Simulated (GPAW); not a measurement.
# RbCl: electron bands

RbCl, cubic, space group Pm3̄m (No. 221), a = 3.936 Å. The bands below were calculated in GPAW with the LDA functional (a plane-wave cutoff of 450 eV). Dots are the computed points. Zero is the top of the valence band.

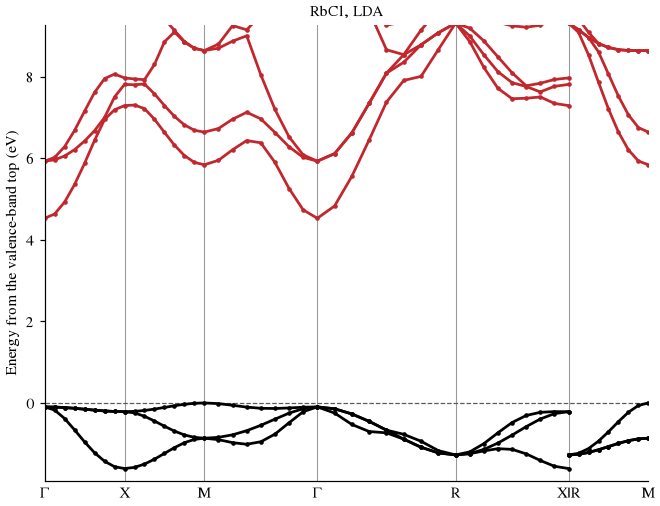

On the lines shown, the highest filled state is at M, the lowest empty one at Γ. The gap between them is 4.53 eV and indirect; the smallest vertical gap is 4.62 eV, at Γ. The top valence bands (3 of them) reach down to −1.6 eV. Gaps from LDA tend to fall short of measured ones, often by a third or more. This is not the usual form of RbCl, which has the space group Fm3̄m.

Measured cost of this study's runs, whether or not they are used above (GPAW, LDA, RbCl, 2 atoms, cutoff 450 eV), all on 4 MPI ranks of Arm Neoverse V1, shared host:

| run | k-mesh | wall time |
| --- | --- | --- |
| SCF | 6×6×6 | 4.4 s |
| bands | – | 5.7 s |

Each time is that of one step. Some steps read the files of earlier runs, which need not all be listed here.
